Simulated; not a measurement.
YSi$_{2}$Os$_{2}$

```
Y Si Os
1.0
     4.09927    0.00000    0.00000
     0.00000    4.09927    0.00000
     0.00000    0.00000    9.59112
Y Si Os
2 4 4
Direct
  0.00000 0.00000 0.00000
  0.50000 0.50000 0.50000
  0.00000 0.00000 0.37323
  0.50000 0.50000 0.87323
  0.00000 0.00000 0.62677
  0.50000 0.50000 0.12677
  0.00000 0.50000 0.25000
  0.50000 0.00000 0.75000
  0.50000 0.00000 0.25000
  0.00000 0.50000 0.75000
```

Space group I4/mmm; computed without spin polarisation.

Level of theory: DFT LDA, scalar-relativistic, plane waves, PAW.

The density is the valence pseudo-density of a PAW calculation; it isn't the true density close to the nuclei.

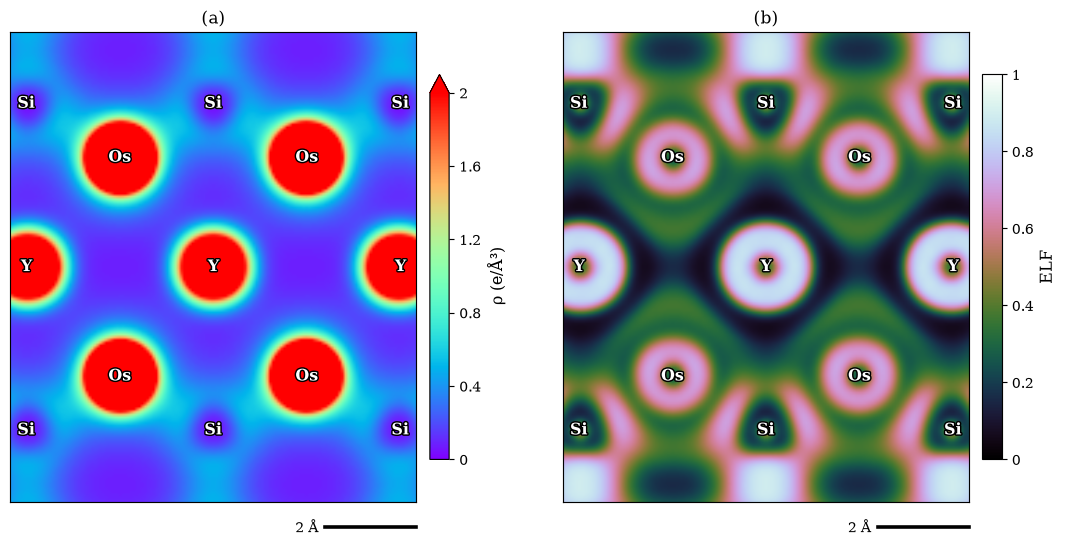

Figure 1. (a) valence charge density (pseudo); (b) ELF on the (010) plane of the conventional cell.

Interpret the plot.

Answer. Atoms in the plane: Y, Si and Os.
Si–Os (2.37 Å): ρ at the midpoint is about 0.66 e/Å³; the ELF peaks at about 0.70 in the valence shell of Si, 0.9 Å from its nucleus, and is about 0.50 at the midpoint.
Y–Os (3.15 Å): the density is about 0.2 e/Å³ at the midpoint; the ELF is about 0.25 at the midpoint: no shared electron pair shows on this line.
Y–Si (3.58 Å): ρ at the midpoint is about 0.13 e/Å³; the ELF is about 0.15 at the midpoint and 0.05 at its lowest between the atoms (no localised pair shows between them).
Between the atoms the lowest density in this plane is 0.08 e/Å³.
The features right at Y and Os lie inside the PAW spheres, where the map follows smoothed inner orbitals and isn't to be read closely.

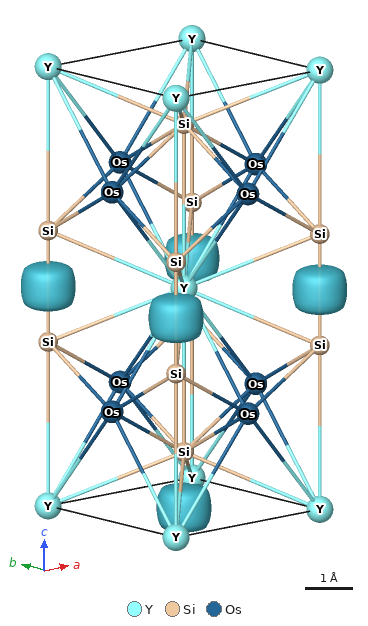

Figure 2. Isosurface of the ELF at 0.75 (cyan), seen at an oblique angle. Only the valence region is drawn (cores and ρ < 0.01 e/Å³ removed). Sticks mark near contacts.

Describe the localisation domains.

Answer. The surface consists of two regions between bonded Si–Si atoms, counted in one cell of 10 atoms. Regions shared between cells count once. Profiles from the grid: Si–Si (2.43 Å): the ELF peaks at about 0.90 between the atoms.

Does the calculation make it a metal, or give it a gap?

Answer. It is gapless in this calculation (a metal or semimetal).

The LDA cell relaxation behind this (5 atoms in its input) took 2.8 min of wall time on 4 threads (processor not recorded). Launch command: `dft run input.yaml --threads 4 --pin off --max-ram 10240MiB --backend cpu --events-out ev --progress --plain --runs-dir out`. The program was a development build.
